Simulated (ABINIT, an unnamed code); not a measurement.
# SnS2 (Berndtite-2T): G0W0 on several meshes in ABINIT

Aim: the GW shift of SnS2 (Berndtite-2T) against the k mesh.

Main program and level: ABINIT 10.8.3; PBE and many-body steps on it, plane waves.

The database entry behind the starting cell differs from later determinations by our own check (c about 0.5 % short), so it need not match the best structure at ambient conditions.

## Step 1: The structure

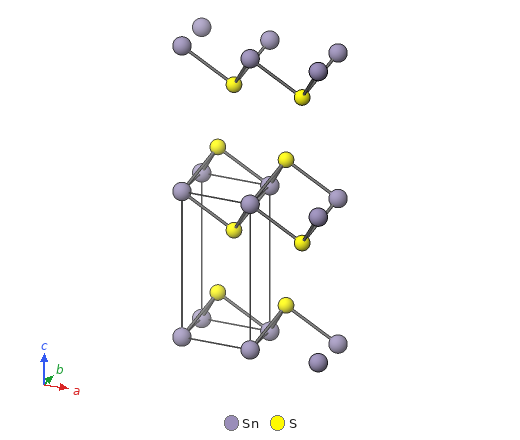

The starting structure, seen slightly off an axis (tin purple, sulfur yellow). 2×1×2 cells are drawn. Bonds to atoms that aren't drawn are left out. Some periodic images of atoms are drawn too.

The cell and positions come from the Crystallography Open Database and are kept as given unless a step says otherwise.

## Step 2: Empty states on the mesh, 3×3×4 mesh, 457 bands

This step: ABINIT 10.8.3; DFT, PBE, plane waves, norm-conserving pseudopotentials.

The sums over transitions need many empty states on a uniform mesh; this step solves for them.

Contents of run.abi:

```
acell 3*1.0 Angstrom
rprim 
  3.639000000016 -0.000000000004 0.000000000000
  -1.819500000005 3.151466444388 0.000000000000
  0.000000000000 0.000000000000 5.868000000000
ntypat 2
znucl 50 16
natom 3
typat 1 2 2
xred 
  0.000000000000 0.000000000000 0.000000000000
  0.333333333333 0.666666666667 0.250000000000
  0.666666666667 0.333333333333 0.750000000000
pp_dirpath "pseudos"
pseudos "Sn.upf, S.upf"
ecut 38
ngkpt 3 3 4
nshiftk 1
shiftk 0 0 0
kptopt 1
chksymbreak 0
irdden 1
istwfk *1
nband 457
prtvol 0
optdriver 6
gwr_task "HDIAGO"
paral_kgb 0
occopt 1
indata_prefix "in"
outdata_prefix "out"
tmpdata_prefix "tmp"
```

Command:

```sh
> OMP_NUM_THREADS=1 mpirun -n 8 abinit run.abi > log
```

Log:

```text
.Version 10.8.3 of ABINIT. v10.8.2 released Aug 2026.

 Symmetries : space group P-3 m 1 (#164); Bravais hP (primitive hexag.)
[... echo of the input left out ...]
== DATASET  1 ==================================================================
-   mpi_nproc: 8, omp_nthreads: 1 (-1 if OMP is not activated)

--- !DatasetInfo
iteration_state: {dtset: 1, }
dimensions: {natom: 3, nkpt: 10, mband: 457, nsppol: 1, nspinor: 1, nspden: 1, mpw: 5155, }
cutoff_energies: {ecut:  38.0, pawecutdg:  -1.0, }
[...]
Indirect band gap semiconductor
 Fundamental gap:     1.733 (eV)
   VBM:     4.862 (eV) at k: [ 0.0000E+00,  0.0000E+00,  0.0000E+00]
   CBM:     6.594 (eV) at k: [-3.3333E-01,  0.0000E+00,  2.5000E-01]
 Direct gap:         1.967 (eV) at k: [ 0.0000E+00,  0.0000E+00,  0.0000E+00]

== END DATASET(S) ==============================================================
================================================================================

 -outvars: echo values of variables after computation  --------
           etotal      0.0000000000E+00
            nband         457
             nkpt          10
          spgroup         164
 [... the other variables as echoed above ...]

 Calculation completed.
```

Run time: 6.8 min. Hardware: 8 MPI ranks of Arm Neoverse N1, shared host; peak memory 12 GiB.

Numbers from this step:

```yaml
gap: 1.733 eV
k_of_the_valence_top: 0, 0, 0
k_of_the_conduction_bottom: -0.3333, 0, 0.25
least_direct_gap: 1.967 eV
k_points_computed: 10
lowest_point_of_the_top_converged_band_above_the_valence_top: 188.3102 eV
```

On this mesh the gap is 1.733 eV.

The density comes from a self-consistent run that is not shown.

## Step 3: Screening, 3×3×4 mesh, 193 bands, screening to 176.9 eV

The RPA dielectric matrix is built and inverted for each q.

This step: RPA screening on PBE, plane waves, norm-conserving pseudopotentials.

run.abi: that of step 2 with these lines changed.

```diff
@@ -21,10 +21,11 @@
 chksymbreak 0
-irdden 1
 istwfk *1
-nband 457
-prtvol 0
-optdriver 6
-gwr_task "HDIAGO"
-paral_kgb 0
 occopt 1
+irdwfk 1
+optdriver 3
+nband 193
+ecuteps 6.5
+inclvkb 2
+awtr 1
+symchi 1
 indata_prefix "in"
```

Log:

```text
.Version 10.8.3 of ABINIT. v10.8.2 released Aug 2026.

 Symmetries : space group P-3 m 1 (#164); Bravais hP (primitive hexag.)
[... echo of the input left out ...]
== DATASET  1 ==================================================================
-   mpi_nproc: 8, omp_nthreads: 1 (-1 if OMP is not activated)

--- !DatasetInfo
iteration_state: {dtset: 1, }
dimensions: {natom: 3, nkpt: 10, mband: 193, nsppol: 1, nspinor: 1, nspden: 1, mpw: 5155, }
cutoff_energies: {ecut:  38.0, pawecutdg:  -1.0, }
electrons: {nelect:   3.40000000E+01, charge:   0.00000000E+00, occopt:   1.00000000E+00, tsmear:   1.00000000E-02, }

 SCREENING: Calculation of the susceptibility and dielectric matrices

 Based on a program developped by R.W. Godby, V. Olevano, G. Onida, and L. Reining.
 Incorporated in ABINIT by V. Olevano, G.-M. Rignanese, and M. Torrent.
.Using double precision arithmetic ; gwpc =  8

[... cell and pseudopotentials left out ...]
--------------------------------------------------------------------------------

 ==== K-mesh for the wavefunctions ====
 Number of points in the irreducible wedge :    10
[... list of points left out ...]
 Together with 12 symmetry operations and time-reversal symmetry
 yields    36 points in the full Brillouin Zone.

 ==== Q-mesh for the screening function ====
 Number of points in the irreducible wedge :    10
[... list of points left out ...]
 Together with 12 symmetry operations and time-reversal symmetry
 yields    36 points in the full Brillouin Zone.

 setmesh: FFT mesh size selected  =    24x   24x   45
          total number of points  =        25920

 vcoul_init : cutoff-mode = AUXILIARY_FUNCTION
 q-points for optical limit:   1
     1)      0.000010    0.000020    0.000030

- screening: taking advantage of time-reversal symmetry
- Maximum band index for partially occupied states nbvw = 17
- Remaining bands to be divided among processors   nbcw = 176
- Number of bands treated by each node ~22

 Number of electrons calculated from density =   34.0000; Expected =   34.0000
 average of density, n =  0.074868
 r_s =    1.4719
 omega_plasma =   26.3939 [eV]

 calculating chi0 at frequencies [eV] :
  1    0.000000E+00    0.000000E+00
  2    0.000000E+00    2.639395E+01

--------------------------------------------------------------------------------
  q-point number  1        q = ( 0.000000, 0.000000, 0.000000) [r.l.u.]
--------------------------------------------------------------------------------
[... chi0 elements left out ...]
 For q-point:  0.000010 0.000020 0.000030
  dielectric constant =  10.8508
  dielectric constant without local fields =  12.6274

  Average fulfillment of the sum rule on Im[epsilon] for q-point    1 :     74.98  [%]
[... wings left out ...]
  q-point number  2        q = ( 0.333333, 0.000000, 0.000000) [r.l.u.]
--------------------------------------------------------------------------------
[... chi0 elements left out ...]
  Average fulfillment of the sum rule on Im[epsilon] for q-point    2 :     78.67  [%]

 [... 8 further q-points ...]
```

The job ended after 3 min (8 MPI ranks; peak memory 2.2 GiB; 24 min of CPU time).

This step gave:

* ε∞ with local fields, on this mesh, along the program's q direction: 10.85
* the same without local fields: 12.63
* plasma frequency: 26.39 eV
* plane waves in the screening matrix: 373

Local fields lower ε∞ by 14 %. On a Γ-centred mesh this coarse the value itself is usually too large, while a short band sum pulls it down.

## Step 4: 3×3×4

The self-energy is evaluated for the states that the input lists, and the levels follow from it, in one-shot runs by the linearised quasiparticle equation.

This step: G0W0 on PBE, plane waves, norm-conserving pseudopotentials.

run.abi: that of step 3 with these lines changed.

```diff
@@ -24,8 +24,17 @@
 irdwfk 1
-optdriver 3
+optdriver 4
 nband 193
+gwcalctyp 0
+ecutsigx 38
+symsigma 1
+nkptgw 2
+kptgw 
+  0.0000000000 0.0000000000 0.0000000000
+  -0.3333333333 0.0000000000 0.2500000000
+bdgw 
+  15 19
+  16 19
 ecuteps 6.5
-inclvkb 2
-awtr 1
-symchi 1
+irdscr 1
+ppmodel 1
 indata_prefix "in"
```

Log:

```text
.Version 10.8.3 of ABINIT. v10.8.2 released Aug 2026.

 Symmetries : space group P-3 m 1 (#164); Bravais hP (primitive hexag.)
[... echo of the input left out ...]
== DATASET  1 ==================================================================
-   mpi_nproc: 8, omp_nthreads: 1 (-1 if OMP is not activated)

--- !DatasetInfo
iteration_state: {dtset: 1, }
dimensions: {natom: 3, nkpt: 10, mband: 193, nsppol: 1, nspinor: 1, nspden: 1, mpw: 5155, }
cutoff_energies: {ecut:  38.0, pawecutdg:  -1.0, }
electrons: {nelect:   3.40000000E+01, charge:   0.00000000E+00, occopt:   1.00000000E+00, tsmear:   1.00000000E-02, }

 SIGMA: Calculation of the GW corrections

 Based on a program developped by R.W. Godby, V. Olevano, G. Onida, and L. Reining.
 Incorporated in ABINIT by V. Olevano, G.-M. Rignanese, and M. Torrent.
.Using double precision arithmetic ; gwpc =  8

[... cell and pseudopotentials left out ...]
--------------------------------------------------------------------------------

 ==== K-mesh for the wavefunctions ====
 Number of points in the irreducible wedge :    10
[... list of points left out ...]
 Together with 12 symmetry operations and time-reversal symmetry
 yields    36 points in the full Brillouin Zone.

 ==== Q-mesh for screening function ====
 Number of points in the irreducible wedge :    10
[... list of points left out ...]
 Together with 12 symmetry operations and time-reversal symmetry
 yields    36 points in the full Brillouin Zone.

 vcoul_init : cutoff-mode = AUXILIARY_FUNCTION
 q-points for optical limit:   1
     1)      0.000010    0.000020    0.000030
 setmesh: FFT mesh size selected  =    36x   36x   64
          total number of points  =        82944

 Number of electrons calculated from density =   34.0000; Expected =   34.0000
 average of density, n =  0.074868
 r_s =    1.4719
 omega_plasma =   26.3939 [eV]

 === KS Band Gaps ===
  >>>> For spin  1
   Minimum direct gap =   1.9668 [eV], located at k-point      :   0.0000  0.0000  0.0000
   Fundamental gap    =   1.7326 [eV], Top of valence bands at :   0.0000  0.0000  0.0000
                                       Bottom of conduction at :  -0.3333  0.0000  0.2500
 SIGMA fundamental parameters:
 PLASMON POLE MODEL  1
 number of plane-waves for SigmaX                 5155
 number of plane-waves for SigmaC and W            373
 number of plane-waves for wavefunctions          5155
 number of bands                                   193
 number of independent spin polarizations            1
 number of spinorial components                      1
 number of k-points in IBZ                          10
 number of q-points in IBZ                          10
 number of symmetry operations                      12
 number of k-points in BZ                           36
 number of q-points in BZ                           36
 number of frequencies for dSigma/dE                 9
 frequency step for dSigma/dE [eV]                0.25
 number of omega for Sigma on real axis              0
 max omega for Sigma on real axis  [eV]           0.00
 zcut for avoiding poles [eV]                     0.10

 EPSILON^-1 parameters (SCR file):
 dimension of the eps^-1 matrix on file            373
 dimension of the eps^-1 matrix used               373
 number of plane-waves for wavefunctions          5155
 number of bands                                   193
 number of q-points in IBZ                          10
 number of frequencies                               2
 number of real frequencies                          1
 number of imag frequencies                          1

 matrix elements of self-energy operator (all in [eV])

 Perturbative Calculation

--- !SelfEnergy_ee
iteration_state: {dtset: 1, }
kpoint     : [   0.000,    0.000,    0.000, ]
spin       : 1
KS_gap     :    1.967
QP_gap     :    2.990
Delta_QP_KS:    1.023
data: !SigmaeeData |
     Band     E0 <VxcDFT>   SigX SigC(E0)      Z dSigC/dE  Sig(E)    E-E0       E
       15   4.476 -13.684 -16.146   1.769   0.775  -0.290 -14.222  -0.538   3.938
       16   4.476 -13.684 -16.146   1.769   0.775  -0.290 -14.222  -0.538   3.938
       17   4.862 -13.525 -15.648   1.427   0.780  -0.282 -14.068  -0.543   4.319
       18   6.828 -13.105  -9.127  -3.382   0.804  -0.243 -12.625   0.480   7.308
       19   8.516 -10.945  -6.271  -4.123   0.814  -0.228 -10.497   0.448   8.964

--- !SelfEnergy_ee
iteration_state: {dtset: 1, }
kpoint     : [  -0.333,    0.000,    0.250, ]
spin       : 1
KS_gap     :    2.150
QP_gap     :    3.179
Delta_QP_KS:    1.029
data: !SigmaeeData |
     Band     E0 <VxcDFT>   SigX SigC(E0)      Z dSigC/dE  Sig(E)    E-E0       E
       16   4.028 -13.011 -15.554   1.775   0.779  -0.283 -13.609  -0.599   3.429
       17   4.444 -13.515 -15.948   1.719   0.776  -0.288 -14.069  -0.555   3.889
       18   6.594 -12.705  -8.907  -3.207   0.803  -0.245 -12.230   0.475   7.069
       19   9.768 -11.195  -6.414  -4.215   0.807  -0.239 -10.738   0.457  10.225

== END DATASET(S) ==============================================================
================================================================================

 -outvars: echo values of variables after computation  --------
           etotal      0.0000000000E+00
            nband         193
             nkpt          10
          spgroup         164
 [... the other variables as echoed above ...]

 Calculation completed.
```

The job ended after 48 s (8 MPI ranks; peak memory 2.2 GiB).

Numbers from this step:

* G0W0 gap on the points computed: 2.75 eV
* starting gap on the mesh: 1.733 eV
* k of the valence top: 0, 0, 0
* k of the conduction bottom: -0.3333, 0, 0.25
* Z at the valence top: 0.78
* Z at the conduction bottom: 0.803
* least direct G0W0 gap on the computed points: 2.989 eV

The gap on the mesh goes from 1.73 eV to 2.75 eV, a correction of +1.02 eV.

## Step 5: Empty states on the mesh, 3×3×2 mesh, 201 bands

This step: DFT, PBE, plane waves, norm-conserving pseudopotentials.

run.abi: that of step 4 with these lines changed.

```diff
@@ -16,3 +16,3 @@
 ecut 38
-ngkpt 3 3 4
+ngkpt 3 3 2
 nshiftk 1
@@ -21,20 +21,10 @@
 chksymbreak 0
+irdden 1
 istwfk *1
+nband 201
+prtvol 0
+optdriver 6
+gwr_task "HDIAGO"
+paral_kgb 0
 occopt 1
-irdwfk 1
-optdriver 4
-nband 193
-gwcalctyp 0
-ecutsigx 38
-symsigma 1
-nkptgw 2
-kptgw 
-  0.0000000000 0.0000000000 0.0000000000
-  -0.3333333333 0.0000000000 0.2500000000
-bdgw 
-  15 19
-  16 19
-ecuteps 6.5
-irdscr 1
-ppmodel 1
 indata_prefix "in"
```

Log:

```text
[banner, memory and clock lines left out]
.Version 10.8.3 of ABINIT. v10.8.2 released Aug 2026.

 Symmetries : space group P-3 m 1 (#164); Bravais hP (primitive hexag.)
[... echo of the input left out ...]
== DATASET  1 ==================================================================
-   mpi_nproc: 8, omp_nthreads: 1 (-1 if OMP is not activated)

--- !DatasetInfo
iteration_state: {dtset: 1, }
dimensions: {natom: 3, nkpt: 6, mband: 201, nsppol: 1, nspinor: 1, nspden: 1, mpw: 5155, }
cutoff_energies: {ecut:  38.0, pawecutdg:  -1.0, }
[...]
Integrated=    3.4000E+01

 === KS gaps after direct diagonalization ===
 Indirect band gap semiconductor
 Fundamental gap:     1.903 (eV)
   VBM:     4.862 (eV) at k: [ 0.0000E+00,  0.0000E+00,  0.0000E+00]
   CBM:     6.765 (eV) at k: [ 3.3333E-01,  0.0000E+00,  5.0000E-01]
 Direct gap:         1.967 (eV) at k: [ 0.0000E+00,  0.0000E+00,  0.0000E+00]

== END DATASET(S) ==============================================================

 -outvars: echo values of variables after computation  --------
           etotal      0.0000000000E+00
            nband         201
             nkpt           6
          spgroup         164
 [... the other variables as echoed above ...]

 Calculation completed.
```

Run time: 4 min. Hardware: 8 MPI ranks; peak memory 10 GiB.

Numbers from this step:

| Quantity | Value |
| --- | --- |
| gap | 1.903 eV |
| k of the valence top | 0, 0, 0 |
| k of the conduction bottom | 0.3333, 0, 0.5 |
| least direct gap | 1.967 eV |
| k points computed | 6 |
| lowest point of the top converged band, above the valence top | 99.2202 eV |

On this mesh the gap is 1.903 eV.

## Step 6: Screening, 3×3×2 mesh, 193 bands, screening to 176.9 eV

This step: RPA screening on PBE, plane waves, norm-conserving pseudopotentials.

run.abi: that of step 5 with these lines changed.

```diff
@@ -21,10 +21,11 @@
 chksymbreak 0
-irdden 1
 istwfk *1
-nband 201
-prtvol 0
-optdriver 6
-gwr_task "HDIAGO"
-paral_kgb 0
 occopt 1
+irdwfk 1
+optdriver 3
+nband 193
+ecuteps 6.5
+inclvkb 2
+awtr 1
+symchi 1
 indata_prefix "in"
```

Log:

```text
.Version 10.8.3 of ABINIT. v10.8.2 released Aug 2026.

 Symmetries : space group P-3 m 1 (#164); Bravais hP (primitive hexag.)
[... echo of the input left out ...]
== DATASET  1 ==================================================================
-   mpi_nproc: 8, omp_nthreads: 1 (-1 if OMP is not activated)

--- !DatasetInfo
iteration_state: {dtset: 1, }
dimensions: {natom: 3, nkpt: 6, mband: 193, nsppol: 1, nspinor: 1, nspden: 1, mpw: 5155, }
cutoff_energies: {ecut:  38.0, pawecutdg:  -1.0, }
electrons: {nelect:   3.40000000E+01, charge:   0.00000000E+00, occopt:   1.00000000E+00, tsmear:   1.00000000E-02, }

 SCREENING: Calculation of the susceptibility and dielectric matrices

 Based on a program developped by R.W. Godby, V. Olevano, G. Onida, and L. Reining.
 Incorporated in ABINIT by V. Olevano, G.-M. Rignanese, and M. Torrent.
.Using double precision arithmetic ; gwpc =  8

[... cell and pseudopotentials left out ...]
--------------------------------------------------------------------------------

 ==== K-mesh for the wavefunctions ====
 Number of points in the irreducible wedge :     6
[... list of points left out ...]
 Together with 12 symmetry operations and time-reversal symmetry
 yields    18 points in the full Brillouin Zone.

 ==== Q-mesh for the screening function ====
 Number of points in the irreducible wedge :     6
[... list of points left out ...]
 Together with 12 symmetry operations and time-reversal symmetry
 yields    18 points in the full Brillouin Zone.

 setmesh: FFT mesh size selected  =    24x   24x   45
          total number of points  =        25920

 vcoul_init : cutoff-mode = AUXILIARY_FUNCTION
 q-points for optical limit:   1
     1)      0.000010    0.000020    0.000030

- screening: taking advantage of time-reversal symmetry
- Maximum band index for partially occupied states nbvw = 17
- Remaining bands to be divided among processors   nbcw = 176
- Number of bands treated by each node ~22

 Number of electrons calculated from density =   34.0000; Expected =   34.0000
 average of density, n =  0.074868
 r_s =    1.4719
 omega_plasma =   26.3939 [eV]

 calculating chi0 at frequencies [eV] :
  1    0.000000E+00    0.000000E+00
  2    0.000000E+00    2.639395E+01

--------------------------------------------------------------------------------
  q-point number  1        q = ( 0.000000, 0.000000, 0.000000) [r.l.u.]
--------------------------------------------------------------------------------
[... chi0 elements left out ...]
 For q-point:  0.000010 0.000020 0.000030
  dielectric constant =  11.0357
  dielectric constant without local fields =  12.8446

  Average fulfillment of the sum rule on Im[epsilon] for q-point    1 :     75.00  [%]
[... wings left out ...]
  q-point number  2        q = ( 0.333333, 0.000000, 0.000000) [r.l.u.]
--------------------------------------------------------------------------------
[... chi0 elements left out ...]
  Average fulfillment of the sum rule on Im[epsilon] for q-point    2 :     78.68  [%]

 [... 4 further q-points ...]
```

Elapsed: 90 s, on 8 MPI ranks; peak memory 1.6 GiB; 12 min of CPU time.

Numbers from this step:

* ε∞ with local fields, on this mesh, along the program's q direction: 11.04
* the same without local fields: 12.84
* plasma frequency: 26.39 eV
* plane waves in the screening matrix: 373

[end of part 1 of 2]

[Paths, hosts, dates, memory and timing lines, banners, echoed tables and standing remarks are left out of the program output.]

[Logs are printed without paths, hosts, clocks, repeated set-up lines and the standing remarks that a program may print on its own settings, such as how far it seeks lower states.]

[Runs of the session that timed out or met a known fault of the program may be left out.]

[Hosts, paths, dates, database ids (printed as entryN), source tags and the programs' standing remarks are cut or masked in the printed files.]

[G0W0 gaps are taken among the corrected bands and points alone; a level outside them can change the order at an edge.]

[Where the unnamed code stands beside ABINIT at settings called matched, ABINIT's density can come from a denser mesh and the files from another edition; pairs whose starting gaps differed by over 0.03 eV were left out, so agreement reads better than it is.]
